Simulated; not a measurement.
# Bands by layer and vacuum level of monolayer HfNCl, part 3 of 4

Aim: the bands that angle-resolved photoemission would see on monolayer HfNCl, and the vacuum level. Spin–orbit coupling is left out of the bands unless a step names it.

DFT, PBEsol, plane-wave PAW, default files, scalar-relativistic.

So far, gap on the k-mesh (eV): step 2 (relaxing the atoms) 2.34; step 3 (layer-resolved bands, DOS and potential) 2.34.

### 4. Field of 0.05 V/Å

A field of 0.05 V/Å is put across the sheet, as a gate would, with the atoms held; the dipole correction keeps the images out.

input.yaml reads:

```yaml
crystal:
  lattice:
    - [3.5645868965, -3.0e-10, 0.0]
    - [-1.782293448, 3.0870228065, 0.0]
    - [0.0, 0.0, 21.2052067751]
  atoms:
    - { symbol: Cl, position: [0.3333333333, 0.6666666667, 0.6446579542] }
    - { symbol: Hf, position: [0.6666666667, 0.3333333333, 0.5607575881] }
    - { symbol: "N", position: [0.0, 0.0, 0.5401408219] }
    - { symbol: "N", position: [0.6666666667, 0.3333333333, 0.4598591781] }
    - { symbol: Hf, position: [0.0, 0.0, 0.4392424119] }
    - { symbol: Cl, position: [0.3333333333, 0.6666666667, 0.3553420458] }
kpoints:
  mp_grid: { grid: [12, 12, 1] }
  band_path:
    path:
      - [0.3333333333333, 0.3333333333333, 0.0]
      - [0.0, 0.0, 0.0]
      - [0.5, 0.0, 0.0]
      - [0.3333333333333, 0.3333333333333, 0.0]
    npoints: 16
scf:
  occupations: { method: fermi_dirac, width: 0.02 }
  n_extra_bands: 8
hamiltonian:
  xc: pbesol
  pseudopotentials: { kind: paw }
output:
  forces: true
  write_potential: true
  volumetric_format: []
  fatbands: true
efield:
  axis: 3
  dipole_correction: true
  amplitude: 0.05
```

Run with:

```sh
$ dft run input.yaml --threads 4 --pin off --max-ram 11264MiB --backend cpu --events-out ev --progress --plain --runs-dir out
```

Numbers of over 12 decimals in the logs are rounded to 6 here.

What it wrote:

```text
[...]
Crystal: 6 atoms, lattice volume = 233.341 Å³
Basis set: ecut = 420 eV, 4493 PW (Γ), exchange–correlation on 48×48×288 points (8 copies of the dense FFT grid, shifted against one another)
Bands: 46, of which v1, the nominal top of the filled ones, is band 38 counted from 1 (37 counted from 0)
Symmetry: 6 space group operations
k-points: 19 of 144 (time reversal used)
[...]
SCF iter   1: F=—  HF=-34092.965506 eV  |F-HF|=—  |Δ(HF+E_count)|=         —  Δρ=8.89e-2  dr2=2.62e1  ethr=3.10e-3  p=0.024 e·Å  D=1.87e-2 V/Å  ΔV_dip=-0.40 eV  dr2_dipole=1.13e-4  V_vac-E_F(+/−)=8.06/7.54 eV  ⟨swp⟩=7.1  Hψ=3543  notcnv=0
efield: sawtooth ramp at fractional position 0.9500 (placed from the atoms, in the widest stretch of the axis that holds none; the zero of the levels goes with the place), width 0.1000; the density the first Hamiltonian is built on has a dipole p = 0.024 e·Å; the dipole correction subtracts the counter field D = 1.87e-2 V/Å, which shifts the + side's vacuum level by -0.40 eV against the − side's; the planar-averaged density in the ramp window peaks in size at 2.8e-7 e/Å³
[...]
SCF iter   2: F=—  HF=-34086.751590 eV  |F-HF|=—  |Δ(HF+E_count)|=    6.21e0  Δρ=4.11e-2  dr2=2.61e0  ethr=3.10e-3  p=0.020 e·Å  D=1.58e-2 V/Å  ΔV_dip=-0.34 eV  dr2_dipole=3.95e-5  V_vac-E_F(+/−)=5.42/4.84 eV  ⟨swp⟩=3.7  Hψ=2261  notcnv=0  defer=48
[...]
SCF iter  11: F=-34086.110164 eV  HF=-34086.110164 eV  |F-HF|=1.12e-9  |Δ(HF+E_count)|=   2.02e-8  Δρ=2.19e-6  dr2=8.43e-9  ethr=1.32e-10  p=0.021 e·Å  D=1.64e-2 V/Å  ΔV_dip=-0.35 eV  dr2_dipole=8.87e-11  V_vac-E_F(+/−)=5.76/5.19 eV  ⟨swp⟩=21.1  Hψ=8477  notcnv=0
SCF 1 converged in 11 iterations: F = -34086.110164 eV  dr2 = 8.43e-9
[...]
efield: sawtooth ramp at fractional position 0.9500 (kept from the solve that this one continues, or follows in the run), width 0.1000; the density the first Hamiltonian is built on has a dipole p = 0.021 e·Å; the dipole correction subtracts the counter field D = 1.64e-2 V/Å, which shifts the + side's vacuum level by -0.35 eV against the − side's; the planar-averaged density in the ramp window peaks in size at 5.4e-7 e/Å³
SCF converged after 11 iterations
Free energy (F): -34086.110164 eV
[...]
Internal energy: -34086.110164 eV  (E = F + TS)
E sigma→0 (E₀):  -34086.110164 eV
Fermi energy:    2.015680 eV
Dipole field:    D = 0.016460 V/Å  (p = 0.021225 e·Å, saw-weighted, corrected)
Work function:   not extracted (applied field tilts the vacuum); planar V_es + V_field profile in the machine report
Levels:          The Fermi level and band energies are counted from a zero that moves with the ramp; work functions are not
[...]
--- Forces (eV/Å), atoms counted from 1 ---
  atom   1  Cl     0.00000000     0.00000000     0.05450584
  atom   2  Hf     0.00000000     0.00000000     0.07253432
  atom   3  N     -0.00000000     0.00000000    -0.00546774
  atom   4  N      0.00000000     0.00000000    -0.03353025
  atom   5  Hf    -0.00000000     0.00000000    -0.01086224
  atom   6  Cl    -0.00000000    -0.00000000    -0.07719157
  max |Σ_I F_I| component: 1.16e-5 eV/Å
--- Band table (eV; the first three rows and the last of 19) ---
  k-point 0: bands = [... 34 lower, -0.4751, -0.4016, -0.4016, 0.8357, 4.2961, 4.2961, 4.7159, 5.4962, ... 4 higher]
  k-point 1: bands = [... 34 lower, -0.5977, -0.5838, -0.3949, 0.8336, 4.3568, 4.3696, 4.7693, 5.5624, ... 4 higher]
  k-point 2: bands = [... 34 lower, -0.8308, -0.8037, -0.4400, 0.7096, 4.4913, 4.5068, 5.0491, 5.7331, ... 4 higher]
  k-point 18: bands = [... 34 lower, -1.3529, -0.4593, -0.4477, 0.7435, 3.1719, 4.4392, 6.2744, 6.2893, ... 4 higher]
```

The job ended after 16 s (4 threads of Arm Neoverse V2, shared host; peak memory 0.68 GiB; 64 s of CPU time).

This step gave:

* free energy: -34086.1102 eV
* symmetry operations: 6
* gap on the path: 2.332 eV
* least direct gap on the path: 2.428 eV
* valence top on path: 0.0044 eV
* dipole of the cell along the normal: 0.021 e*A

Electronic bands along the path, in eV, zero at the valence-band maximum; v1 is the highest filled band, c1 the lowest empty one:

```
point     v4     v3     v2     v1    c1    c2    c3
    K  -2.19  -1.29  -1.28  -0.09  2.34  3.60  5.44
    Γ  -1.31  -1.24  -1.24   0.00  3.46  3.46  3.88
    M  -2.18  -1.29  -0.61  -0.51  3.54  4.32  4.65
    K  -2.19  -1.29  -1.28  -0.09  2.34  3.60  5.44
```

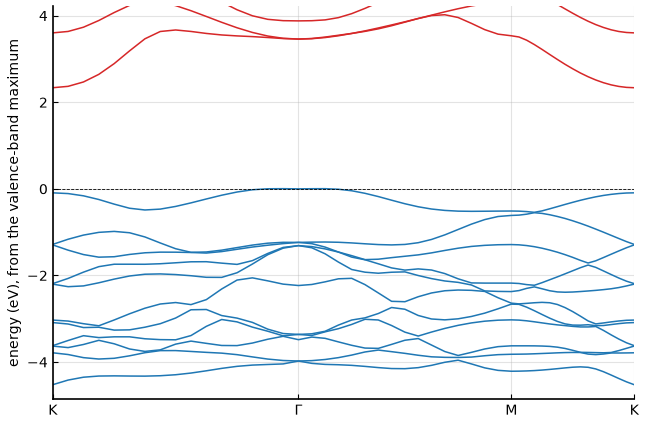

Electronic bands along the path; lines of filled and empty bands in two colours.

Side by side:

```
              quantity  this run  base run  difference
gap on the k-mesh (eV)    2.3362    2.3363     -8.5e-5
```

On this path the gap is indirect, 2.33 eV, with the valence top between K and Γ and the conduction bottom at K. The least direct gap is 2.43 eV.

### 5. Field of 0.1 V/Å

A field of 0.1 V/Å is put across the sheet, as a gate would, with the atoms held; the dipole correction keeps the images out.

Edit input.yaml of step 4 so:

```diff
@@ -35,2 +35,2 @@
   dipole_correction: true
-  amplitude: 0.05
+  amplitude: 0.1
```

What it wrote:

```text
[...]
Crystal: 6 atoms, lattice volume = 233.341 Å³
Basis set: ecut = 420 eV, 4493 PW (Γ), exchange–correlation on 48×48×288 points (8 copies of the dense FFT grid, shifted against one another)
Bands: 46, of which v1, the nominal top of the filled ones, is band 38 counted from 1 (37 counted from 0)
Symmetry: 6 space group operations
k-points: 19 of 144 (time reversal used)
[...]
SCF iter   1: F=—  HF=-34092.967180 eV  |F-HF|=—  |Δ(HF+E_count)|=         —  Δρ=8.89e-2  dr2=2.62e1  ethr=3.10e-3  p=0.048 e·Å  D=3.73e-2 V/Å  ΔV_dip=-0.79 eV  dr2_dipole=4.48e-4  V_vac-E_F(+/−)=8.30/7.26 eV  ⟨swp⟩=7.1  Hψ=3542  notcnv=0
[...]
SCF iter  11: F=-34086.111754 eV  HF=-34086.111754 eV  |F-HF|=1.83e-8  |Δ(HF+E_count)|=   4.34e-9  Δρ=3.11e-6  dr2=2.39e-8  ethr=1.32e-10  p=0.042 e·Å  D=3.29e-2 V/Å  ΔV_dip=-0.70 eV  dr2_dipole=2.48e-9  V_vac-E_F(+/−)=6.03/4.89 eV  ⟨swp⟩=21.5  Hψ=8803  notcnv=0
SCF 1 converged in 11 iterations: F = -34086.111754 eV  dr2 = 2.39e-8
[...]
WARN: The output density's exchange-correlation potential varies sharply where the density is thin. Do not read a vacuum level from v_tot or v_xc, or from such a field of the output density. On a cell that repeats whose density bears no net charge and no dipole along the vacuum's axis use v_es (v_loc + v_h of the components); under efield.dipole_correction with no amplitude use v_es + v_field, which holds any externa [...]
SCF converged after 11 iterations
Free energy (F): -34086.111754 eV
[...]
Internal energy: -34086.111754 eV  (E = F + TS)
E sigma→0 (E₀):  -34086.111754 eV
Fermi energy:    2.015489 eV
Dipole field:    D = 0.032952 V/Å  (p = 0.042493 e·Å, saw-weighted, corrected)
Work function:   not extracted (applied field tilts the vacuum); planar V_es + V_field profile in the machine report
[...]
--- Forces (eV/Å), atoms counted from 1 ---
  atom   1  Cl     0.00000000     0.00000000     0.04333115
  atom   2  Hf     0.00000000     0.00000000     0.10340653
  atom   3  N     -0.00000000     0.00000000    -0.02502380
  atom   4  N      0.00000000     0.00000000    -0.05303669
  atom   5  Hf    -0.00000000    -0.00000000     0.02004372
  atom   6  Cl    -0.00000000    -0.00000000    -0.08876165
  max |Σ_I F_I| component: 4.07e-5 eV/Å
--- Band table (eV; the first three rows and the last of 19) ---
  k-point 0: bands = [... 34 lower, -0.4877, -0.3893, -0.3893, 0.8356, 4.2958, 4.2958, 4.7153, 5.4962, ... 4 higher]
  k-point 1: bands = [... 34 lower, -0.6028, -0.5792, -0.3901, 0.8335, 4.3565, 4.3692, 4.7690, 5.5623, ... 4 higher]
  k-point 2: bands = [... 34 lower, -0.8331, -0.8019, -0.4378, 0.7096, 4.4908, 4.5065, 5.0490, 5.7330, ... 4 higher]
  k-point 18: bands = [... 34 lower, -1.3466, -0.4651, -0.4420, 0.7433, 3.1716, 4.4391, 6.2666, 6.2965, ... 4 higher]
```

Run time: 17 s. Hardware: 4 threads; peak memory 0.68 GiB; 65 s of CPU time.

This step gave:

| Item | Value |
| --- | --- |
| free energy | -34086.1118 eV |
| Fermi energy | 2.015 eV |
| dipole of the cell along the normal | 0.042 e*A |

The electronic bands at the labelled points (eV, zero at the valence-band maximum; v1 is the highest filled band, c1 the lowest empty one):

```
point     v4     v3     v2     v1    c1    c2    c3
    K  -2.18  -1.30  -1.28  -0.09  2.34  3.60  5.43
    Γ  -1.32  -1.23  -1.23   0.00  3.46  3.46  3.88
    M  -2.17  -1.29  -0.61  -0.51  3.54  4.32  4.65
    K  -2.18  -1.30  -1.28  -0.09  2.34  3.60  5.43
```

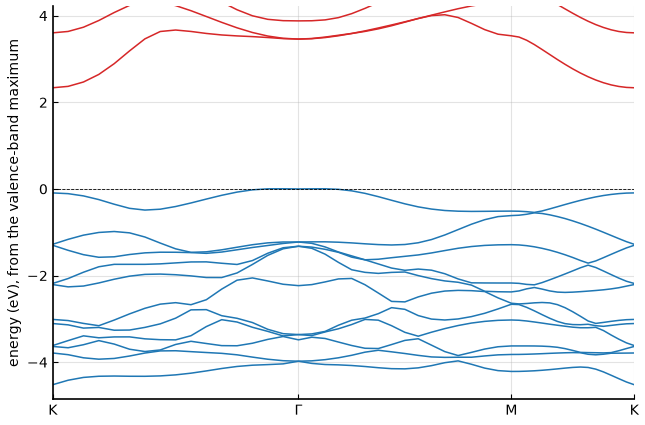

Electronic bands along the path; lines of filled and empty bands in two colours.

Side by side:

```
              quantity  this run  base run  difference
gap on the k-mesh (eV)    2.3359    2.3363     -3.1e-4
```

The value for the gap on the k-mesh stays at 2.34 eV, as in step 4 (changed since: field along the normal (V/Å) 0.1).

### 6. Field of 0.2 V/Å

A field of 0.2 V/Å is put across the sheet, as a gate would, with the atoms held; the dipole correction keeps the images out.

Edit input.yaml of step 5 so:

```diff
@@ -35,2 +35,2 @@
   dipole_correction: true
-  amplitude: 0.1
+  amplitude: 0.2
```

What it wrote:

```text
[...]
Crystal: 6 atoms, lattice volume = 233.341 Å³
Basis set: ecut = 420 eV, 4493 PW (Γ), exchange–correlation on 48×48×288 points (8 copies of the dense FFT grid, shifted against one another)
Bands: 46, of which v1, the nominal top of the filled ones, is band 38 counted from 1 (37 counted from 0)
Symmetry: 6 space group operations
k-points: 19 of 144 (time reversal used)
[...]
SCF iter   1: F=—  HF=-34092.973872 eV  |F-HF|=—  |Δ(HF+E_count)|=         —  Δρ=8.89e-2  dr2=2.62e1  ethr=3.10e-3  p=0.096 e·Å  D=7.47e-2 V/Å  ΔV_dip=-1.58 eV  dr2_dipole=1.78e-3  V_vac-E_F(+/−)=8.79/6.70 eV  ⟨swp⟩=7.1  Hψ=3563  notcnv=0
[...]
SCF iter  11: F=-34086.118118 eV  HF=-34086.118119 eV  |F-HF|=6.76e-8  |Δ(HF+E_count)|=   2.06e-8  Δρ=5.38e-6  dr2=7.81e-8  ethr=1.32e-10  p=0.085 e·Å  D=6.58e-2 V/Å  ΔV_dip=-1.40 eV  dr2_dipole=5.48e-9  V_vac-E_F(+/−)=6.57/4.29 eV  ⟨swp⟩=21.8  Hψ=8865  notcnv=0
SCF 1 converged in 11 iterations: F = -34086.118118 eV  dr2 = 7.81e-8
[...]
SCF converged after 11 iterations
Free energy (F): -34086.118118 eV
[...]
Internal energy: -34086.118118 eV  (E = F + TS)
E sigma→0 (E₀):  -34086.118118 eV
Fermi energy:    2.014754 eV
Dipole field:    D = 0.065882 V/Å  (p = 0.084957 e·Å, saw-weighted, corrected)
Work function:   not extracted (applied field tilts the vacuum); planar V_es + V_field profile in the machine report
[...]
--- Forces (eV/Å), atoms counted from 1 ---
  atom   1  Cl     0.00000000     0.00000000     0.02145251
  atom   2  Hf     0.00000000     0.00000000     0.16505757
  atom   3  N     -0.00000000     0.00000000    -0.06409809
  atom   4  N      0.00000000     0.00000000    -0.09201587
  atom   5  Hf    -0.00000000    -0.00000000     0.08175835
  atom   6  Cl     0.00000000    -0.00000000    -0.11222664
  max |Σ_I F_I| component: 7.22e-5 eV/Å
--- Band table (eV; the first three rows and the last of 19) ---
  k-point 0: bands = [... 34 lower, -0.5207, -0.3574, -0.3574, 0.8353, 4.2946, 4.2946, 4.7130, 5.4960, ... 4 higher]
  k-point 1: bands = [... 34 lower, -0.6211, -0.5626, -0.3729, 0.8333, 4.3553, 4.3677, 4.7678, 5.5622, ... 4 higher]
  k-point 2: bands = [... 34 lower, -0.8422, -0.7948, -0.4295, 0.7095, 4.4890, 4.5053, 5.0487, 5.7329, ... 4 higher]
  k-point 18: bands = [... 34 lower, -1.3339, -0.4768, -0.4307, 0.7427, 3.1703, 4.4390, 6.2504, 6.3101, ... 4 higher]
```

Run time: 17 s. Hardware: 4 threads; peak memory 0.68 GiB; 66 s of CPU time.

Numbers from this step:

```
free energy                         : -34086.1181 eV
gap on the k-mesh                   : 2.335 eV
gap on the path                     : 2.330 eV
valence top on path                 : 0.0045 eV
dipole of the cell along the normal : 0.085 e*A
```

Electronic bands along the path, in eV, zero at the valence-band maximum; v1 is the highest filled band, c1 the lowest empty one:

```
point     v4     v3     v2     v1    c1    c2    c3
    K  -2.17  -1.31  -1.27  -0.09  2.33  3.60  5.42
    Γ  -1.36  -1.19  -1.19   0.00  3.46  3.46  3.88
    M  -2.15  -1.29  -0.61  -0.51  3.54  4.32  4.65
    K  -2.17  -1.31  -1.27  -0.09  2.33  3.60  5.42
```

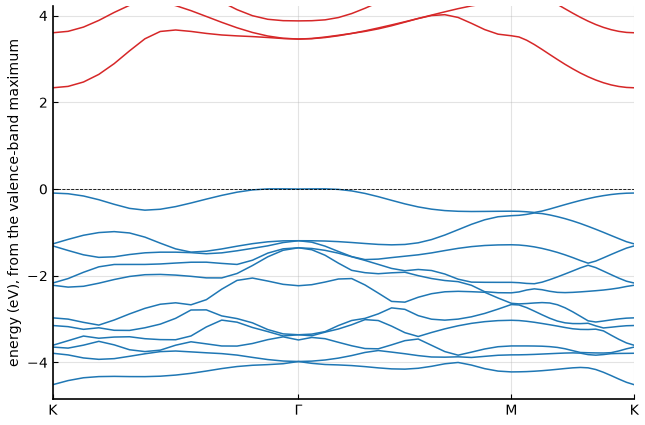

Electronic bands along the path; lines of filled and empty bands in two colours.

The two runs compared:

```
              quantity  this run  base run  difference
gap on the k-mesh (eV)    2.3350    2.3363    -0.00124
```

On this path the gap is indirect, 2.33 eV, with the valence top between K and Γ and the conduction bottom at K. The least direct gap is 2.43 eV.

### 7. Field of 0.3 V/Å

A field of 0.3 V/Å is put across the sheet, as a gate would, with the atoms held; the dipole correction keeps the images out.

Edit input.yaml of step 6 so:

```diff
@@ -35,2 +35,2 @@
   dipole_correction: true
-  amplitude: 0.2
+  amplitude: 0.3
```

What it wrote:

```text
[...]
Crystal: 6 atoms, lattice volume = 233.341 Å³
Basis set: ecut = 420 eV, 4493 PW (Γ), exchange–correlation on 48×48×288 points (8 copies of the dense FFT grid, shifted against one another)
Bands: 46, of which v1, the nominal top of the filled ones, is band 38 counted from 1 (37 counted from 0)
Symmetry: 6 space group operations
k-points: 19 of 144 (time reversal used)
[...]
SCF iter   1: F=—  HF=-34092.985016 eV  |F-HF|=—  |Δ(HF+E_count)|=         —  Δρ=8.89e-2  dr2=2.63e1  ethr=3.10e-3  p=0.144 e·Å  D=1.12e-1 V/Å  ΔV_dip=-2.38 eV  dr2_dipole=4.01e-3  V_vac-E_F(+/−)=9.28/6.14 eV  ⟨swp⟩=7.1  Hψ=3593  notcnv=0
[...]
SCF iter  11: F=-34086.128726 eV  HF=-34086.128726 eV  |F-HF|=7.84e-8  |Δ(HF+E_count)|=   1.68e-8  Δρ=5.74e-6  dr2=8.79e-8  ethr=1.32e-10  p=0.127 e·Å  D=9.87e-2 V/Å  ΔV_dip=-2.09 eV  dr2_dipole=4.61e-9  V_vac-E_F(+/−)=7.11/3.68 eV  ⟨swp⟩=21.8  Hψ=8945  notcnv=0
SCF 1 converged in 11 iterations: F = -34086.128726 eV  dr2 = 8.79e-8
[...]
SCF converged after 11 iterations
Free energy (F): -34086.128726 eV
[...]
Internal energy: -34086.128726 eV  (E = F + TS)
E sigma→0 (E₀):  -34086.128726 eV
Fermi energy:    2.013538 eV
Dipole field:    D = 0.098788 V/Å  (p = 0.127390 e·Å, saw-weighted, corrected)
Work function:   not extracted (applied field tilts the vacuum); planar V_es + V_field profile in the machine report
[...]
--- Forces (eV/Å), atoms counted from 1 ---
  atom   1  Cl     0.00000000     0.00000000     0.00011492
  atom   2  Hf     0.00000000     0.00000000     0.22661910
  atom   3  N     -0.00000000     0.00000000    -0.10309513
  atom   4  N      0.00000000     0.00000000    -0.13086963
  atom   5  Hf    -0.00000000     0.00000000     0.14334321
  atom   6  Cl    -0.00000000     0.00000000    -0.13617858
  max |Σ_I F_I| component: 6.61e-5 eV/Å
--- Band table (eV; the first three rows and the last of 19) ---
  k-point 0: bands = [... 34 lower, -0.5573, -0.3229, -0.3229, 0.8348, 4.2926, 4.2926, 4.7092, 5.4957, ... 4 higher]
  k-point 1: bands = [... 34 lower, -0.6469, -0.5394, -0.3489, 0.8330, 4.3533, 4.3652, 4.7659, 5.5619, ... 4 higher]
  k-point 2: bands = [... 34 lower, -0.8564, -0.7836, -0.4163, 0.7094, 4.4859, 4.5033, 5.0481, 5.7326, ... 4 higher]
  k-point 18: bands = [... 34 lower, -1.3211, -0.4886, -0.4194, 0.7417, 3.1682, 4.4388, 6.2334, 6.3229, ... 4 higher]
```

It took 17 s on 4 threads; peak memory 0.68 GiB; 66 s of CPU time.

This step gave:

| Item | Value |
| --- | --- |
| free energy | -34086.1287 eV |
| Fermi energy | 2.014 eV |
| gap on the k-mesh | 2.333 eV |
| gap on the path | 2.329 eV |
| least direct gap on the path | 2.426 eV |
| valence top on path | 0.0047 eV |
| dipole of the cell along the normal | 0.127 e*A |

Electronic bands along the path, in eV, zero at the valence-band maximum; v1 is the highest filled band, c1 the lowest empty one:

```
point     v4     v3     v2     v1    c1    c2    c3
    K  -2.16  -1.32  -1.25  -0.09  2.33  3.60  5.40
    Γ  -1.39  -1.16  -1.16   0.00  3.46  3.46  3.87
    M  -2.13  -1.28  -0.61  -0.51  3.53  4.31  4.65
    K  -2.16  -1.32  -1.25  -0.09  2.33  3.60  5.40
```

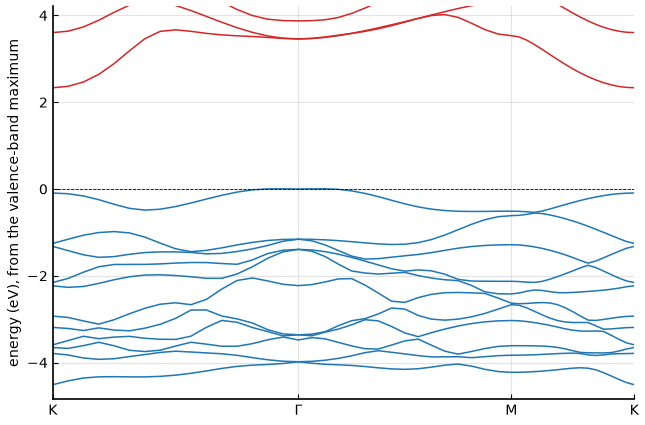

Electronic bands along the path; lines of filled and empty bands in two colours.

Side by side:

```
              quantity  this run  base run  difference
gap on the k-mesh (eV)    2.3334    2.3363    -0.00282
```

For the gap on the k-mesh, step 4 gave 2.34 eV; this run, with field along the normal (V/Å) 0.3, gives 2.33 eV.

[end of part 3 of 4]

[Logs are printed without paths, hosts, clocks, repeated set-up lines and the standing remarks that a program may print on its own settings, such as how far it seeks lower states.]

[Hosts, paths, dates, database ids (printed as entryN), source tags and the programs' standing remarks are cut or masked in the printed files.]

[Maps of the electrostatic potential energy from the program leave out the sawtooth potential of an applied field or a dipole correction, so their vacuum need not be flat; work functions include it.]
